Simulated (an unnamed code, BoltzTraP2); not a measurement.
# KI: deformation potentials from strained cells

Wanted: volume and shear deformation potentials of KI, with elastic constants from the same runs. The cell was relaxed beforehand at this level; its volume lies 14.4 % under that of the starting entry.

Calculated with the unnamed code; DFT LDA, scalar-relativistic, plane waves, PAW.

## (1) Starting point

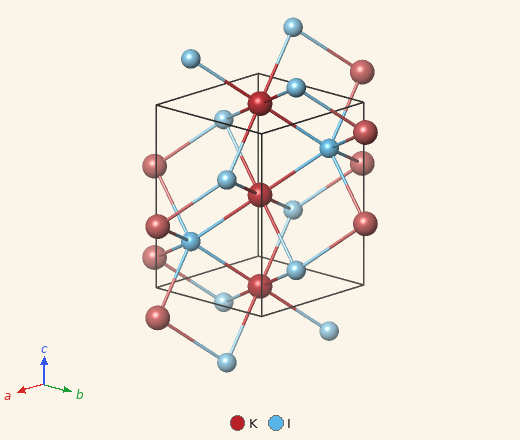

The starting structure, seen from a free direction (potassium red, iodine blue). Some periodic images of atoms are drawn too.

## (2) Tighter thresholds

The runs that follow take small differences, which need a base closer to rest than an ordinary relaxation gives.

input.yaml reads:

```yaml
crystal:
  lattice:
    - [2.3502716058, -4.0760451277, 0.0]
    - [2.3502716058, 4.0760451277, 0.0]
    - [0.0, 0.0, 8.301589374]
  atoms:
    - { symbol: K, position: [0.5, 0.5, 0.5] }
    - { symbol: K, position: [0.5, 0.5, 0.0] }
    - { symbol: I, position: [0.8330696403, 0.1669303597, 0.25] }
    - { symbol: I, position: [0.1669303597, 0.8330696403, 0.75] }
kpoints:
  mp_grid: { grid: [6, 6, 4] }
hamiltonian:
  xc: lda
scf:
  occupations: { method: fixed }
output:
  forces: true
  stress: true
  eigenvalues: true
relax:
  adjacent_minimum: "off"
  f_tol: 0.001
  max_steps: 60
  cell: { stress_tol: 0.01 }
```

Run with:

```console
> dft run input.yaml --threads 2 --pin off --max-ram 5120MiB --backend cpu --events-out ev --progress --plain --runs-dir out
```

Numbers of over 12 decimals in the logs are rounded to 6 here.

Output:

```text
Engine: dft, aarch64-unknown-linux-gnu
Pseudopotentials: kind: paw
Pseudopotential: K, paw, valence charge 9, recommended cutoff 420 eV (normal), K.paw
Pseudopotential: I, paw, valence charge 17, recommended cutoff 420 eV (normal), I.paw
Functional definition: SPW92
  exchange = slater_x
  correlation = pw_c
Crystal: 4 atoms, lattice volume = 159.055 Å³
Basis set: ecut = 420 eV, 3069 PW (Γ)
[...]
F+E_penalty+E_count = -17710.11663026 eV   max|allowed force component| = 6.217e-5 eV/Å   (the final SCF, on the basis selected at the relaxed cell)
  cell:  # Å, volume = 158.8609 Å³
    - [2.350891, -4.074271, 0.0]
    - [2.350891, 4.074271, 0.0]
    - [0.0, 0.0, 8.292869]
  atoms:
    - { symbol: K, position: [0.5, 0.5, 0.500000] }
    - { symbol: K, position: [0.5, 0.5, 0] }
    - { symbol: I, position: [0.833241, 0.166759, 0.250000] }
    - { symbol: I, position: [0.166759, 0.833241, 0.750000] }
[key lines of the parts left out:]
SCF converged after 6 iterations
Free energy (F): -17710.116630 eV
Fermi energy:    2.973705 eV
P = ⅓ Tr σ = 0.0019 GPa (0.019 kbar)
```

Elapsed: 18 s, on 2 threads of Arm Neoverse V2, shared host; peak memory 0.47 GiB; 35 s of CPU time.

Step by step:

```
step  energy less that of the first step (eV)  largest force component (eV/Å)  pressure (GPa)  volume (Å³)
   1                                   0.0000                          0.0009           -0.02       159.06
   2                                   0.0000                          0.0005           -0.01       158.97
   3                                   0.0000                          0.0001            0.00       158.86
  4*                                   0.0000                          0.0001            0.00       158.86
```

Relaxation steps marked * repeat the geometry before them on a plane-wave basis chosen anew for their cell, so energy and pressure can jump there.

The run keeps the 8 symmetry operations that it works with, so distortions that break them were not tested.

```
conventional cell, symmetrised  before  after  change
                         a (Å)   4.703  4.703  +0.0 %
                         b (Å)   4.703  4.703  +0.0 %
                         c (Å)   8.302  8.293  -0.1 %
              volume (Å³/atom)   39.76  39.72  -0.1 %
```

Final coordinates:

```xyz
4
Lattice="2.3509 -4.0743 0.0000 2.3509 4.0743 0.0000 0.0000 0.0000 8.2929" Properties=species:S:1:pos:R:3 pbc="T T T"
K     2.3509    0.0000    4.1464
K     2.3509    0.0000    0.0000
I     2.3509   -2.7154    2.0732
I     2.3509    2.7154    6.2197
```

Numbers from this step:

* free energy: -17710.1166 eV
* pressure: 0.001918 GPa
* energy per atom: -4427.5292 eV
* volume per atom: 39.72 Å³
* VBM k: 0, 0, 0
* CBM k: 0, 0, 0
* gap on the ground-state mesh: 3.757 eV
* direct gap on the ground-state mesh: 3.757 eV

The cell shrank by 0.1 % in volume.

## (3) Curvature at the band edges

The curvature is taken from levels at small steps around each extremum, in 13 directions and at two step lengths.

input.yaml reads:

```yaml
crystal:
  lattice:
    - [2.3508905406, -4.0742707085, 0.0]
    - [2.3508905406, 4.0742707085, 0.0]
    - [0.0, 0.0, 8.2928690607]
  atoms:
    - { symbol: K, position: [0.5, 0.5, 0.5] }
    - { symbol: K, position: [0.5, 0.5, 0.0] }
    - { symbol: I, position: [0.833240633, 0.166759367, 0.25] }
    - { symbol: I, position: [0.166759367, 0.833240633, 0.75] }
kpoints:
  mp_grid: { grid: [6, 6, 4] }
hamiltonian:
  xc: lda
scf:
  occupations: { method: gaussian, width: 0.01 }
  n_extra_bands: 10
output:
  eigenvalues: true
  eigenstates:
    kpoints:
      - [0.0, 0.0, 0.0]
      - [0.002993247, 0.002993247, 0.0]
      - [-0.005187523, 0.005187523, 0.0]
      - [0.0, 0.0, 0.010558809]
      - [-0.001551587, 0.005784678, 0.0]
      - [0.005784678, -0.001551587, 0.0]
      - [0.002116545, 0.002116545, 0.007466205]
      - [0.002116545, 0.002116545, -0.007466205]
      [... 204 more points cut here ...]
checkpoint:
  read: start.run
  write: ck
  compress: false
  write_wavefunctions: false
  write_every: 100000
```

Output:

```text
[...]
Crystal: 4 atoms, lattice volume = 158.861 Å³
Basis set: ecut = 420 eV, 3069 PW (Γ)
Bands: 36, of which v1, the nominal top of the filled ones, is band 26 counted from 1 (25 counted from 0)
Symmetry: 8 space group operations
[...]
k-points: 39 of 144
[...]
--- Band table (eV; the first three rows and the last of 39) ---
  k-point 0: bands = [... 22 lower, 2.5983, 2.7329, 2.9720, 2.9737, 6.7308, 8.2882, 8.3706, 9.4462, ... 6 higher]
  k-point 1: bands = [... 22 lower, 2.6468, 2.6485, 2.9116, 2.9133, 7.1663, 8.2958, 8.4779, 9.5700, ... 6 higher]
  k-point 2: bands = [... 22 lower, 2.7742, 2.7742, 2.7759, 2.7759, 7.9282, 7.9282, 9.1365, 9.1365, ... 6 higher]
  k-point 38: bands = [... 22 lower, 2.3079, 2.3079, 2.5166, 2.5166, 8.2836, 8.2836, 8.4920, 8.4920, ... 6 higher]
[key lines of the parts left out:]
SCF converged after 3 iterations
Free energy (F): -17710.116630 eV
Fermi energy:    4.852275 eV
```

Run time: 21 s. Hardware: 2 threads; peak memory 0.75 GiB; 42 s of CPU time.

Numbers from this step:

- gap: 3.757 eV
- least direct gap at the extrema: 3.757 eV

Principal masses from central differences at 0.008 and 0.03 1/Å; none where several bands meet, where no mass tensor could be fitted or where the gap at the point is too small for a parabola. Band extrema:

```
      band  point    k1    k2  k3  valleys in the zone  degeneracy  E - E_VBM (eV)  direct gap there (eV)  m1 (m_e)  m2 (m_e)  m3 (m_e)  DOS mass of one valley (m_e)  conductivity mass (m_e)  non-parabolicity (1/eV)
conduction      Γ     0     0   0                    1           1           3.757                  3.757     0.275     0.311     0.311                         0.299                    0.298                        -
conduction      S     0  -0.5   0                    2           1           4.689                   5.11     0.291     0.739      0.98                         0.595                    0.516                        -
conduction      Y  -0.5  -0.5   0                    1           1            4.69                  5.109     0.291      0.74     0.979                         0.595                    0.516                        -
   valence      Γ     0     0   0                    1           2               0                  3.757         -         -         -                             -                        -                        -
```

The refined gap is 3.757 eV, within a few meV of the value on the ground-state mesh. Spin–orbit coupling is left out, and with these heavy atoms it can move the edges and change the masses.

## (4) Strained cell: uniform, +0.5 %

Uniform scaling of the cell gives the volume potentials and the stiffness against it.

The cell differs from the one that the last finished run ended in (a 4.704 → 4.727 Å, b 4.704 → 4.727 Å, c 8.293 → 8.334 Å).

input.yaml reads:

```yaml
crystal:
  lattice:
    - [2.3626449933, -4.094642062, 0.0]
    - [2.3626449933, 4.094642062, 0.0]
    - [0.0, 0.0, 8.334333406]
  atoms:
    - { symbol: K, position: [0.5, 0.5, 0.5] }
    - { symbol: K, position: [0.5, 0.5, 0.0] }
    - { symbol: I, position: [0.833240633, 0.166759367, 0.25] }
    - { symbol: I, position: [0.166759367, 0.833240633, 0.75] }
kpoints:
  mp_grid: { grid: [4, 4, 2] }
hamiltonian:
  xc: lda
scf:
  occupations: { method: gaussian, width: 0.01 }
  n_extra_bands: 8
output:
  forces: true
  stress: true
  eigenvalues: true
  eigenstates: { kpoints: [[0.0, 0.0, 0.0], [0.0, 0.0, 0.0]] }
  write_potential: true
  volumetric_format: npy
relax:
  adjacent_minimum: "off"
  f_tol: 0.002
  max_steps: 30
```

Output:

```text
[...]
--- Relaxed structure (2 steps of the walk, 2 accepted, 0 SCFs on fresh bases) ---
  F+E_penalty+E_count = -17710.11199318 eV   max|allowed force component| = 8.994e-5 eV/Å
  atoms:
    - { symbol: K, position: [0.500000, 0.500000, 0.5] }
    - { symbol: K, position: [0.500000, 0.500000, 0.0] }
    - { symbol: I, position: [0.833240633, 0.166759367, 0.25] }
    - { symbol: I, position: [0.166759367, 0.833240633, 0.75] }
[key lines of the parts left out:]
SCF converged after 3 iterations
Free energy (F): -17710.111993 eV
Fermi energy:    4.700083 eV
P = ⅓ Tr σ = -0.2187 GPa (-2.187 kbar)
```

Elapsed: 3.8 s, on 2 threads; peak memory 0.4 GiB.

Hardly anything moved in the relaxation; the energy changed by under 0.2 meV an atom.

A gap read on the k-mesh alone can miss the band edges.

From the run's Fermi level; bands 1 to 26 are filled. Levels at the listed points:

```
k1  k2  k3  band 24 (eV)  band 25 (eV)  band 26 (eV)  band 27 (eV)  band 28 (eV)  band 29 (eV)
 0   0   0        -2.097        -1.861        -1.859         1.859         3.474          3.52
 0   0   0        -2.097        -1.861        -1.859         1.859         3.474          3.52
```

The pressure is -0.22 GPa.

## (5) Strained cell: uniform, -0.5 %

The opposite sign, so that central differences cancel the even orders.

The cell differs from the one that the last finished run ended in (a 4.727 → 4.680 Å, b 4.727 → 4.680 Å, c 8.334 → 8.251 Å).

Edit input.yaml of step 4 so:

```diff
@@ -2,5 +2,5 @@
   lattice:
-    - [2.3626449933, -4.094642062, 0.0]
-    - [2.3626449933, 4.094642062, 0.0]
-    - [0.0, 0.0, 8.334333406]
+    - [2.3391360879, -4.0538993549, 0.0]
+    - [2.3391360879, 4.0538993549, 0.0]
+    - [0.0, 0.0, 8.2514047154]
   atoms:
```

Output:

```text
[...]
Crystal: 4 atoms, lattice volume = 156.490 Å³
Basis set: ecut = 420 eV, 3069 PW (Γ)
Bands: 34, of which v1, the nominal top of the filled ones, is band 26 counted from 1 (25 counted from 0)
Symmetry: 8 space group operations
[...]
k-points: 14 of 32
[...]
--- Relaxed structure (2 steps of the walk, 2 accepted, 0 SCFs on fresh bases) ---
  F+E_penalty+E_count = -17710.11154670 eV   max|allowed force component| = 3.925e-5 eV/Å
  atoms:
    - { symbol: K, position: [0.5, 0.5, 0.500000] }
    - { symbol: K, position: [0.5, 0.5, 0.0] }
    - { symbol: I, position: [0.833240633, 0.166759, 0.250000] }
    - { symbol: I, position: [0.166759, 0.833240633, 0.750000] }
[key lines of the parts left out:]
SCF converged after 3 iterations
Free energy (F): -17710.111547 eV
Fermi energy:    5.010204 eV
P = ⅓ Tr σ = 0.2636 GPa (2.636 kbar)
```

The job ended after 4.9 s (2 threads; peak memory 0.39 GiB).

Hardly anything moved in the relaxation; the energy changed by under 0.2 meV an atom.

From the run's Fermi level; bands 1 to 26 are filled. Levels at the listed points:

```
k1  k2  k3  band 24 (eV)  band 25 (eV)  band 26 (eV)  band 27 (eV)  band 28 (eV)  band 29 (eV)
 0   0   0        -2.141        -1.899        -1.897         1.897         3.395         3.515
 0   0   0        -2.141        -1.899        -1.897         1.897         3.395         3.515
```

The pressure is 0.26 GPa.

## (6) Strained cell: along x, +0.5 %

A stretch along x gives the potentials and stresses for that axis.

The cell differs from the one that the last finished run ended in (a 4.680 → 4.710 Å, b 4.680 → 4.710 Å, c 8.251 → 8.293 Å, γ 120.0 → 119.8°).

Edit input.yaml of step 5 so:

```diff
@@ -2,5 +2,5 @@
   lattice:
-    - [2.3391360879, -4.0538993549, 0.0]
-    - [2.3391360879, 4.0538993549, 0.0]
-    - [0.0, 0.0, 8.2514047154]
+    - [2.3626449933, -4.0742707085, 0.0]
+    - [2.3626449933, 4.0742707085, 0.0]
+    - [0.0, 0.0, 8.2928690607]
   atoms:
```

Output:

```text
[...]
Crystal: 4 atoms, lattice volume = 159.655 Å³
Basis set: ecut = 420 eV, 3089 PW (Γ)
Bands: 34, of which v1, the nominal top of the filled ones, is band 26 counted from 1 (25 counted from 0)
Symmetry: 8 space group operations
[...]
k-points: 14 of 32
[...]
--- Relaxed structure (3 steps of the walk, 3 accepted, 0 SCFs on fresh bases) ---
  F+E_penalty+E_count = -17710.11341151 eV   max|allowed force component| = 2.951e-4 eV/Å
  atoms:
    - { symbol: K, position: [0.5, 0.5, 0.500000] }
    - { symbol: K, position: [0.5, 0.5, 0.0] }
    - { symbol: I, position: [0.833949, 0.166051, 0.250000] }
    - { symbol: I, position: [0.166051, 0.833949, 0.750000] }
[key lines of the parts left out:]
SCF converged after 4 iterations
Free energy (F): -17710.113412 eV
Fermi energy:    4.803502 eV
P = ⅓ Tr σ = -0.0634 GPa (-0.634 kbar)
```

It took 7.5 s on 2 threads; peak memory 0.4 GiB.

The steps of the relaxation:

```
step  energy less that of the first step (eV)  largest force component (eV/Å)
   1                                   0.0000                          0.0086
   2                                   0.0000                          0.0043
   3                                  -0.0001                          0.0003
```

The run keeps the 8 symmetry operations that it works with, so distortions that break them were not tested.

The relaxed structure:

```cif
data_structure
_symmetry_space_group_name_H-M 'P 1'
_symmetry_Int_Tables_number 1
_cell_length_a 4.7098
_cell_length_b 4.7098
_cell_length_c 8.2929
_cell_angle_alpha 90.000
_cell_angle_beta 90.000
_cell_angle_gamma 119.782
_cell_volume 159.66
loop_
_atom_site_label
_atom_site_type_symbol
_atom_site_fract_x
_atom_site_fract_y
_atom_site_fract_z
_atom_site_occupancy
K1 K 0.50000 0.50000 0.50000 1
K2 K 0.50000 0.50000 0.00000 1
I3 I 0.83395 0.16605 0.25000 1
I4 I 0.16605 0.83395 0.75000 1
```

From the run's Fermi level; bands 1 to 26 are filled. Levels at the listed points:

```
k1  k2  k3  band 24 (eV)  band 25 (eV)  band 26 (eV)  band 27 (eV)  band 28 (eV)  band 29 (eV)
 0   0   0        -2.108        -1.884        -1.872         1.872         3.449         3.513
 0   0   0        -2.108        -1.884        -1.872         1.872         3.449         3.513
```

From the first step to the last the energy fell by 0.000 eV, and the largest move was 0.006 Å (I3 and 1 other atom alike).

## (7) Strained cell: along x, -0.5 %

The opposite sign, so that central differences cancel the even orders.

The cell differs from the one that the last finished run ended in (a 4.710 → 4.698 Å, b 4.710 → 4.698 Å, γ 119.8 → 120.3°).

Edit input.yaml of step 6 so:

```diff
@@ -2,4 +2,4 @@
   lattice:
-    - [2.3626449933, -4.0742707085, 0.0]
-    - [2.3626449933, 4.0742707085, 0.0]
+    - [2.3391360879, -4.0742707085, 0.0]
+    - [2.3391360879, 4.0742707085, 0.0]
     - [0.0, 0.0, 8.2928690607]
```

Output:

```text
[...]
Crystal: 4 atoms, lattice volume = 158.067 Å³
Basis set: ecut = 420 eV, 3069 PW (Γ)
Bands: 34, of which v1, the nominal top of the filled ones, is band 26 counted from 1 (25 counted from 0)
Symmetry: 8 space group operations
[...]
k-points: 14 of 32
[...]
--- Relaxed structure (3 steps of the walk, 3 accepted, 0 SCFs on fresh bases) ---
  F+E_penalty+E_count = -17710.11318775 eV   max|allowed force component| = 3.542e-4 eV/Å
  atoms:
    - { symbol: K, position: [0.5, 0.5, 0.500000] }
    - { symbol: K, position: [0.5, 0.5, 0] }
    - { symbol: I, position: [0.832536, 0.167464, 0.250000] }
    - { symbol: I, position: [0.167464, 0.832536, 0.750000] }
[key lines of the parts left out:]
SCF converged after 4 iterations
Free energy (F): -17710.113188 eV
Fermi energy:    4.909853 eV
P = ⅓ Tr σ = 0.0911 GPa (0.911 kbar)
```

Run time: 7 s. Hardware: 2 threads; peak memory 0.4 GiB; 13 s of CPU time.

Relaxation path:

```
step  energy less that of the first step (eV)  largest force component (eV/Å)
   1                                   0.0000                          0.0089
   2                                   0.0000                          0.0044
   3                                  -0.0001                          0.0004
```

Forces are held to the 8 operations that the run works with; a distortion that breaks them can't arise in this run.

The relaxed structure:

```
K I
1.0
     2.33914   -4.07427    0.00000
     2.33914    4.07427    0.00000
     0.00000    0.00000    8.29287
K I
2 2
Cartesian
  2.3391 0.0000 4.1464
  2.3391 0.0000 0.0000
  2.3391 -2.7097 2.0732
  2.3391 2.7097 6.2197
```

From the run's Fermi level; bands 1 to 26 are filled. Levels at the listed points:

```
k1  k2  k3  band 24 (eV)  band 25 (eV)  band 26 (eV)  band 27 (eV)  band 28 (eV)  band 29 (eV)
 0   0   0        -2.135        -1.894        -1.878         1.878         3.415         3.516
 0   0   0        -2.135        -1.894        -1.878         1.878         3.415         3.516
```

## (8) Strained cell: along y, +0.5 %

A stretch along y gives the potentials and stresses for that axis.

The cell differs from the one that the last finished run ended in (a 4.698 → 4.722 Å, b 4.698 → 4.722 Å).

Edit input.yaml of step 7 so:

```diff
@@ -2,4 +2,4 @@
   lattice:
-    - [2.3391360879, -4.0742707085, 0.0]
-    - [2.3391360879, 4.0742707085, 0.0]
+    - [2.3508905406, -4.094642062, 0.0]
+    - [2.3508905406, 4.094642062, 0.0]
     - [0.0, 0.0, 8.2928690607]
```

Output:

```text
[...]
Crystal: 4 atoms, lattice volume = 159.655 Å³
Basis set: ecut = 420 eV, 3085 PW (Γ)
Bands: 34, of which v1, the nominal top of the filled ones, is band 26 counted from 1 (25 counted from 0)
Symmetry: 8 space group operations
[...]
k-points: 14 of 32
[...]
k-point 13: bands = [... 22 lower, 2.2703, 2.2703, 2.4860, 2.4860, 8.2449, 8.2449, 8.4492, 8.4492, ... 4 higher]
--- Relaxed structure (3 steps of the walk, 3 accepted, 0 SCFs on fresh bases) ---
  F+E_penalty+E_count = -17710.11339087 eV   max|allowed force component| = 3.487e-5 eV/Å
  atoms:
    - { symbol: K, position: [0.5, 0.5, 0.5] }
    - { symbol: K, position: [0.5, 0.5, 0] }
    - { symbol: I, position: [0.832531, 0.167469, 0.25] }
    - { symbol: I, position: [0.167469, 0.832531, 0.75] }
[key lines of the parts left out:]
SCF converged after 4 iterations
Free energy (F): -17710.113391 eV
Fermi energy:    4.804415 eV
P = ⅓ Tr σ = -0.0635 GPa (-0.635 kbar)
```

Run time: 5.8 s. Hardware: 2 threads; peak memory 0.4 GiB.

From the run's Fermi level; bands 1 to 26 are filled. Levels at the listed points:

```
k1  k2  k3  band 24 (eV)  band 25 (eV)  band 26 (eV)  band 27 (eV)  band 28 (eV)  band 29 (eV)
 0   0   0        -2.109        -1.887        -1.871         1.871         3.448         3.512
 0   0   0        -2.109        -1.887        -1.871         1.871         3.448         3.512
```

(Continued in part 2 of 2.)

[Launcher and loader lines and one remark on files are left out of these logs.]

[Logs are printed without paths, hosts, clocks, repeated set-up lines and the standing remarks that a program may print on its own settings, such as how far it seeks lower states.]

[Hosts, paths, dates, database ids (printed as entryN), source tags and the programs' standing remarks are cut or masked in the printed files.]
